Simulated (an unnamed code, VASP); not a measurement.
# Be2C in two plane-wave programs

Wanted: the spread between two codes on one cell, functional and k mesh. The cell comes out of the VASP series on this material, whose earlier steps may have relaxed, scaled or displaced it; both programs get it as it stands.

Program: the unnamed code. Level of theory: plane waves, with VASP 6.6.1 beside it; relaxation of cell and atoms at LDA and relaxation of cell and atoms at PBEsol with D3(BJ). Results are calculated unless marked as measured.

## (1) Set-up

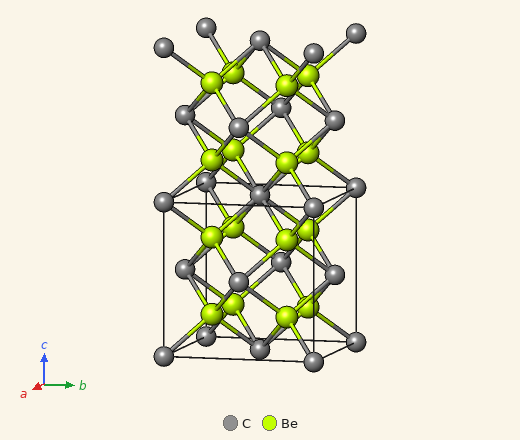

The starting structure, seen slightly off an axis (carbon grey, beryllium green). 1×1×2 cells are drawn. This picture shows the conventional cell, with its axes. Some periodic images of atoms are drawn too.

## (2) the unnamed code: relaxation of cell and atoms, LDA

The unnamed code runs on its default PAW (the set named soft_2) files.

The relaxed volume is the usual yardstick between codes: its relative difference is about their pressure difference at one cell divided by the bulk modulus.

input.yaml

```yaml
crystal:
  lattice:
    - [0.0, 2.1360262544, 2.1360262544]
    - [2.1360262544, 0.0, 2.1360262544]
    - [2.1360262544, 2.1360262544, 0.0]
  atoms:
    - { symbol: C, position: [0.0, 0.0, 0.0] }
    - { symbol: Be, position: [0.75, 0.75, 0.75] }
    - { symbol: Be, position: [0.25, 0.25, 0.25] }
hamiltonian:
  xc: lda
  pseudopotentials: { kind: paw }
kpoints:
  mp_grid: { grid: [8, 8, 8] }
scf:
  occupations: { method: gaussian, width: 0.03 }
relax:
  f_tol: 0.01
  max_steps: 60
  cell: { stress_tol: 0.05 }
output:
  forces: true
  stress: true
```

On the command line:

```
> dft run input.yaml --threads 4 --pin off --max-ram 9216MiB --backend cpu --events-out ev --progress --plain --runs-dir out
```

Numbers of over 12 decimals in the logs are rounded to 6 here.

Output:

```text
Engine: dft, x86_64-unknown-linux-gnu
Pseudopotentials: kind: paw
Pseudopotential: C, paw, valence charge 4, recommended cutoff 420 eV (normal), C.paw
Pseudopotential: Be, paw, valence charge 2, recommended cutoff 420 eV (normal), Be.paw
Functional definition: SPW92
  exchange = slater_x
  correlation = pw_c
Crystal: 3 atoms, lattice volume = 19.492 Å³
Basis set: ecut = 420 eV, 339 PW (Γ)
Bands: 8, of which v1, the nominal top of the filled ones, is band 4 counted from 1 (3 counted from 0)
Symmetry: 48 space group operations
Space group: Fm-3m (ITA 225), of the structure as read, at distance tolerance 2.7e-5 Å
k-points: 29 of 512
Non-local potential: C, projectors of the file, l = 0: 2, l = 1: 2, l = 2: 1
Non-local potential: Be, projectors of the file, l = 0: 2, l = 1: 2, l = 2: 1
PAW form: soft (Blöchl's): semilocal exchange-correlation on the pseudo side does not see the compensation charge
PAW frozen core: C, regenerated for the run's functional, and the local potential with it (the file was generated under x = pbe(κ = 0.804, μ = 0.219515), c = pbe(β = 0.066725))
PAW frozen core: Be, regenerated for the run's functional, and the local potential with it (the file was generated under x = pbe(κ = 0.804, μ = 0.219515), c = pbe(β = 0.066725))
PAW one-centre angular grid: C, 110 points (default); XC on 64 Gauss nodes
PAW one-centre angular grid: Be, 110 points (default); XC on 64 Gauss nodes
Initial density: superposition of atomic densities (neutral atoms: chi_scale 0, normalization atom), corrected by the library's trained network
Initial wavefunctions: pseudopotential atomic-orbital guess
Functional: x = slater, c = lda
SCF iter   1: F=—  HF=-420.357603 eV  |F-HF|=—  |Δ(HF+E_count)|=         —  Δρ=4.52e-3  dr2=2.25e-3  ethr=1.77e-3  ⟨swp⟩=5.8  Hψ=1778  notcnv=0
preconditioner: auto → none  [insulator: Δε(μ)=1.183 eV  Ē_g=14.191 eV  σ=0.030 eV  W_gap=1.00  n_scr=0 (ndim 8)  ℏωp=23.8 eV  f_vac=0.000  D(μ)=0.00/eV (n_scr^D=0)  ε∞_Penn≈3.8]
SCF iter   2: F=—  HF=-420.356591 eV  |F-HF|=—  |Δ(HF+E_count)|=   1.01e-3  Δρ=2.24e-3  dr2=3.62e-4  ethr=2.81e-5  ⟨swp⟩=1.1  Hψ=467  notcnv=0
SCF iter   3: F=—  HF=-420.356372 eV  |F-HF|=—  |Δ(HF+E_count)|=   2.19e-4  Δρ=5.77e-4  dr2=6.30e-5  ethr=4.53e-6  ⟨swp⟩=2.1  Hψ=338  notcnv=0
SCF iter   4: F=—  HF=-420.356345 eV  |F-HF|=—  |Δ(HF+E_count)|=   2.66e-5  Δρ=2.47e-5  dr2=6.99e-8  ethr=7.88e-7  ⟨swp⟩=2.3  Hψ=315  notcnv=0
iter 5 did not close the SCF: its close was put off for the readings that it lacked (scf_convergence_deferred on its scf_iter line)
SCF iter   5: F=-420.356345 eV  HF=-420.356345 eV  |F-HF|=3.69e-9  |Δ(HF+E_count)|=   2.62e-8  Δρ=5.52e-6  dr2=4.19e-9  ethr=8.74e-10  ⟨swp⟩=2.0  Hψ=340  notcnv=0
SCF iter   6: F=-420.356345 eV  HF=-420.356345 eV  |F-HF|=4.74e-11  |Δ(HF+E_count)|=   2.03e-9  Δρ=7.27e-7  dr2=7.46e-11  ethr=5.23e-11  ⟨swp⟩=1.4  Hψ=698  notcnv=0
SCF 1 converged in 6 iterations: F = -420.356345 eV  dr2 = 7.46e-11
  greatest PAW one-centre occupation: 0.618 electrons in one spin orbital (limit 2), on the C atom at site 0 (counted from 0), in its partial waves of l = 0
relax step   1: F+E_penalty+E_count = -420.35634525 eV  Δ(F+E_penalty+E_count) = +0.000e0 eV  max|allowed force component| = 5.860e-17 eV/Å  Δτ_max = 0.0000 Å  P = -0.564 GPa  Ω = 19.492 Å³  (6 SCF iters, dr2 threshold 1.00e-7 eV, accepted)
[...]
relax step   2: F+E_penalty+E_count = -420.35645889 eV  Δ(F+E_penalty+E_count) = -1.136e-4 eV  max|allowed force component| = 1.079e-16 eV/Å  Δτ_max = 0.0000 Å  P = -0.317 GPa  Ω = 19.470 Å³  energy of the carried Pulay correction = +5.304e-5 eV  (3 SCF iters, dr2 threshold 3.00e-7 eV, accepted)
[...]
relax step   3: F+E_penalty+E_count = -420.35655474 eV  Δ(F+E_penalty+E_count) = -9.584e-5 eV  max|allowed force component| = 8.943e-17 eV/Å  Δτ_max = 0.0000 Å  P = +0.001 GPa  Ω = 19.441 Å³  energy of the carried Pulay correction = +1.211e-4 eV  (3 SCF iters, dr2 threshold 2.52e-7 eV, accepted)
[...]
relax step   4: F+E_penalty+E_count = -420.35647578 eV  Δ(F+E_penalty+E_count) = +7.896e-5 eV  max|allowed force component| = 9.946e-17 eV/Å  Δτ_max = 0.0000 Å  P = -0.006 GPa  Ω = 19.441 Å³  stress off target by 5.51e-3 GPa  SCF on the basis re-selected at this cell (its energy is not comparable with the rows above)  (4 SCF iters)
basis re-selected at this cell: Δ(F+E_penalty+E_count) = +7.896e-5 eV, ΔP = -0.007 GPa vs the last step (what re-selecting the basis moved, of the pressure what is left beyond the Pulay correction that the steps carried, after the strain that the cell walked since its last selection, with what the two solves' SCF thresholds leave and, on support functions, any second-order correction that the steps lacked; it is no m [...]
SCF converged after 4 iterations
Free energy (F): -420.356476 eV
Harris-Foulkes:  -420.356476 eV  (|F-HF|=4.55e-13)
Internal energy: -420.356476 eV  (E = F + TS)
E sigma→0 (E₀):  -420.356476 eV
Fermi energy:    10.462008 eV
--- Per-component energies (eV) ---
  E_band       = 26.489486
  E_kinetic    = 138.111038
  E_local      = -87.196167  (includes V_loc(G=0)·N_el)
  E_nonlocal   = 37.227696
  E_hartree    = 26.792510
  E_xc         = -89.542486
  E_vxc        = -104.331282  (∫ρ·V_xc dr)
  E_paw        = -202.273016  (= ΣΔE_a)
  E_vpaw       = -10.906811  (= ΣTr[D̂ρ^β])
  E_aug_tail   = 0.000008  (compensation charges beyond the density's cutoff)
  E_ewald      = -243.599465
  E_core_change = 0.123407  (= ΣΔE_core)
  E_smearing   = -0.000000  (= −TS)
  E_closure    = 0.000000  (closes the sum)
  Σ components = -420.356476   (vs F -420.356476, Δ=0.00e0)
--- Forces (eV/Å), atoms counted from 1 ---
  atom   1  C      0.00000000    -0.00000000    -0.00000000
  atom   2  Be    -0.00000000    -0.00000000    -0.00000000
  atom   3  Be    -0.00000000     0.00000000     0.00000000
  max |Σ_I F_I| component: 1.48e-16 eV/Å
--- Stress (GPa, compression-positive) ---
       -0.005510      -0.000000      -0.000000
        0.000000      -0.005510      -0.000000
        0.000000      -0.000000      -0.005510
  P = ⅓ Tr σ = -0.0055 GPa (-0.055 kbar)
--- Relaxed structure (3 steps of the walk, 3 accepted, 1 SCFs on fresh bases) ---
  F+E_penalty+E_count = -420.35647578 eV   max|allowed force component| = 9.946e-17 eV/Å   (the final SCF, on the basis selected at the relaxed cell)
  cell:  # Å, volume = 19.4414 Å³
    - [0, 2.134186, 2.134186]
    - [2.134186, 0, 2.134186]
    - [2.134186, 2.134186, 0]
  atoms:
    - { symbol: C, position: [0, 0, 0] }
    - { symbol: Be, position: [0.750000, 0.750000, 0.750000] }
    - { symbol: Be, position: [0.25, 0.25, 0.25] }
```

Elapsed: 0.63 s, on 4 threads of Intel Xeon Platinum 8375C at 2.90GHz (Ice Lake), shared host; peak memory 0.42 GiB.

## (3) VASP: relaxation of cell and atoms, LDA

The same cell, functional (in two slightly different forms), mesh and smearing now go to VASP, with its own data sets and cutoff.

Lines of VASP's logs that name or quote its potential files are left out.

INCAR

```
SYSTEM = Be2C
PREC = Accurate
ENCUT = 520
EDIFF = 1E-06
NELM = 100
ISMEAR = 0
SIGMA = 0.03
LREAL = .FALSE.
ALGO = Normal
GGA = CA
NBANDS = 10
LORBIT = 11
LWAVE = .FALSE.
LCHARG = .FALSE.
KPAR = 4
IBRION = 2
NSW = 50
ISIF = 3
EDIFFG = -0.006
```

POSCAR

```
Be2C
1.0
    0.0000000000      2.1360262544      2.1360262544
    2.1360262544      0.0000000000      2.1360262544
    2.1360262544      2.1360262544      0.0000000000
C Be
1 2
Direct
    0.0000000000      0.0000000000      0.0000000000
    0.7500000000      0.7500000000      0.7500000000
    0.2500000000      0.2500000000      0.2500000000
```

KPOINTS

```
Automatic mesh
0
Gamma
8 8 8
0 0 0
```

PAW data sets: C and Be (LDA family, release 64).

On the command line:

```
> mpirun -np 4 vasp_std
```

Output:

```text
[banner, memory and clock lines left out]
running    4 mpi-ranks, on    1 nodes
 distrk:  each k-point on    1 cores,    4 groups
 distr:  one band on    1 cores,    1 groups

 POSCAR found type information on POSCAR C Be
 POSCAR found :  2 types and       3 ions
 LDA part: xc-table for (Slater(with rela. corr.)+CA(PZ))
 , standard interpolation
 POSCAR, INCAR and KPOINTS ok, starting setup
 FFT: planning ... GRIDC
 FFT: planning ... GRID_SOFT
 FFT: planning ... GRID
 WAVECAR not read
 entering main loop
       N       E                     dE             d eps       ncg     rms          rms(c)
DAV:   1     0.123923774286E+01    0.12392E+01   -0.39224E+03   580   0.717E+02
DAV:   2    -0.200988545725E+02   -0.21338E+02   -0.19564E+02   794   0.111E+02
DAV:   3    -0.206670031884E+02   -0.56815E+00   -0.56670E+00   736   0.159E+01
DAV:   4    -0.206689274376E+02   -0.19242E-02   -0.19237E-02   718   0.101E+00
DAV:   5    -0.206689310103E+02   -0.35727E-05   -0.35725E-05   694   0.380E-02    0.561E+00
DAV:   6    -0.195235601627E+02    0.11454E+01   -0.34371E+00   618   0.963E+00    0.220E+00
DAV:   7    -0.194516394007E+02    0.71921E-01   -0.19158E-01   696   0.296E+00    0.128E+00
DAV:   8    -0.194304538392E+02    0.21186E-01   -0.16737E-02   600   0.975E-01    0.201E-01
DAV:   9    -0.194302563313E+02    0.19751E-03   -0.49491E-04   674   0.139E-01    0.996E-02
DAV:  10    -0.194302549923E+02    0.13390E-05   -0.64511E-05   732   0.572E-02    0.597E-03
DAV:  11    -0.194302543162E+02    0.67611E-06   -0.38762E-06   626   0.116E-02
   1 F= -.19430254E+02 E0= -.19430254E+02  d E =-.194303E+02
 curvature:   0.00 expect dE= 0.000E+00 dE for cont linesearch  0.000E+00
 trial: gam= 0.00000 g(F)=  0.271E-48 g(S)=  0.317E-05 ort = 0.000E+00 (trialstep = 0.100E+01)
 search vector abs. value=  0.317E-05
 reached required accuracy - stopping structural energy minimisation
```

OUTCAR, selected parts (step 3):

```text
ion  position               nearest neighbor table
   1  0.000  0.000  0.000-   2 1.85   2 1.85   2 1.85   2 1.85   3 1.85   3 1.85   3 1.85   3 1.85

  LATTYP: Found a face centered cubic cell.
 ALAT       =     4.2720525088

 Subroutine GETGRP returns: Found 48 space group operations
 (whereof 48 operations were pure point group operations)

The static configuration has the point symmetry O_h .

 Found     29 irreducible k-points:

   k-points           NKPTS =     29   k-points in BZ     NKDIM =     29   number of bands    NBANDS=     10

   dimension x,y,z NGX =    24 NGY =   24 NGZ =   24
   dimension x,y,z NGXF=    48 NGYF=   48 NGZF=   48

   ENCUT  =  520.0 eV  38.22 Ry    6.18 a.u.   5.62  5.62  5.62*2*pi/ulx,y,z

   NELECT =       8.0000    total number of electrons

 k-points in reciprocal lattice and weights: Automatic mesh
   0.00000000  0.00000000  0.00000000       0.002
   0.12500000  0.00000000  0.00000000       0.016
   0.25000000  0.00000000  0.00000000       0.016
   0.37500000  0.00000000  0.00000000       0.016
   0.50000000  0.00000000  0.00000000       0.008
   0.12500000  0.12500000  0.00000000       0.012
   0.25000000  0.12500000  0.00000000       0.047
   0.37500000  0.12500000  0.00000000       0.047
   0.50000000  0.12500000  0.00000000       0.047
[...]
-0.37500000  0.50000000  0.12500000       0.023
  -0.25000000  0.50000000  0.25000000       0.012

 average (electrostatic) potential at core
       1 -49.9968       2 -28.7974       3 -28.7974

 E-fermi :   8.0732

 k-point     1 :       0.0000    0.0000    0.0000
  band No.  band energies     occupation
      1      -7.2363      2.00000
      2       7.9195      2.00000
      3       7.9195      2.00000
      4       7.9195      2.00000
      5      12.0152      0.00000
      6      12.0152      0.00000
      7      12.0152      0.00000
      8      15.2361      0.00000
      9      21.2510      0.00000
    ...

 k-point     2 :       0.1250    0.0000    0.0000
  band No.  band energies     occupation
      1      -6.9841      2.00000
      2       5.9986      2.00000
      3       7.4518      2.00000
      4       7.4518      2.00000
      5      12.6845      0.00000
      6      12.6845      0.00000
      7      13.2515      0.00000
      8      15.7013      0.00000
      9      19.8744      0.00000
    ...

 k-point     3 :       0.2500    0.0000    0.0000
  band No.  band energies     occupation
      1      -6.2421      2.00000
      2       2.9943      2.00000
      3       6.6995      2.00000
      4       6.6995      2.00000
      5      13.4154      0.00000
      6      13.4154      0.00000
      7      14.4508      0.00000
      8      16.7539      0.00000
      9      19.3787      0.00000
    ...

  Total        0.0081057      0.0081057      0.0081057      0.0000000     -0.0000000      0.0000000
  in kB        0.6662731      0.6662731      0.6662731      0.0000000     -0.0000000      0.0000000
  external PRESSURE =       0.6662731 kB  Pullay stress =       0.0000000 kB

  energy-cutoff  :      520.00
  volume of cell :       19.49
      direct lattice vectors                 reciprocal lattice vectors
     0.000000000  2.136026254  2.136026254    -0.234079520  0.234079520  0.234079520
     2.136026254  0.000000000  2.136026254     0.234079520 -0.234079520  0.234079520
     2.136026254  2.136026254  0.000000000     0.234079520  0.234079520 -0.234079520

 POSITION                                       TOTAL-FORCE (eV/Angst)
 -----------------------------------------------------------------------------------
      0.00000      0.00000      0.00000         0.000000     -0.000000      0.000000
      3.20404      3.20404      3.20404        -0.000000      0.000000      0.000000
      1.06801      1.06801      1.06801        -0.000000     -0.000000     -0.000000
 -----------------------------------------------------------------------------------
    total drift:                               -0.000000      0.000000     -0.000000

  FREE ENERGIE OF THE ION-ELECTRON SYSTEM (eV)
  ---------------------------------------------------
  free  energy   TOTEN  =       -19.4302543162 eV

  energy  without entropy=      -19.4302543162  energy(sigma->0) =      -19.43025432

 reached required accuracy - stopping structural energy minimisation

 total charge
# of ion       s       p       d       tot
------------------------------------------
    1        0.799   1.732   0.000   2.530
    2        0.437   0.888   0.000   1.325
    3        0.437   0.888   0.000   1.325
--------------------------------------------------
tot          1.673   3.508   0.000   5.181

[... 3 further parts left out ...]
```

CONTCAR:

```
Be2C
   1.00000000000000
     0.0000000000000000    2.1360262543999999    2.1360262543999999
     2.1360262543999999    0.0000000000000000    2.1360262543999999
     2.1360262543999999    2.1360262543999999    0.0000000000000000
  C               Be
     1     2
Direct
     0.0000000000000000    0.0000000000000000    0.0000000000000000
     0.7500000000000000    0.7500000000000000    0.7500000000000000
     0.2500000000000000    0.2500000000000000    0.2500000000000000
```

## (4) Differences

Known differences besides the PAW data sets themselves: the two LDA forms differ slightly; both relaxations stop at a tolerance, which leaves soft axes loose, and VASP keeps its plane-wave basis; the cutoff is 420 eV in the unnamed code and 520 eV in VASP; the unnamed code makes its cores anew for this functional, VASP keeps those of its LDA data sets; the unnamed code adds a Pulay correction to the stress that steers its cell, VASP none. Total energies have different zeros and are not compared.

The two programs side by side:

```csv
quantity,unnamed code,VASP,difference
volume (Å³),19.44,19.49,-0.26 %
"edge a after relaxation, in the typed setting (Å)",3.018,3.021,-0.09 %
```

The walks stopped with -0.01 GPa left in the unnamed code and 0.07 GPa in VASP; each walk ends within a tolerance, so the volume difference is uncertain by about these residues over the bulk modulus, most in soft cells.

(Continued in part 2 of 2.)

[Lines on the potential files, build, host, timing and source positions are cut from VASP's logs without a mark.]

[Logs are printed without paths, hosts, clocks, repeated set-up lines and the standing remarks that a program may print on its own settings, such as how far it seeks lower states.]

[Hosts, paths, dates, database ids (printed as entryN), source tags and the programs' standing remarks are cut or masked in the printed files.]
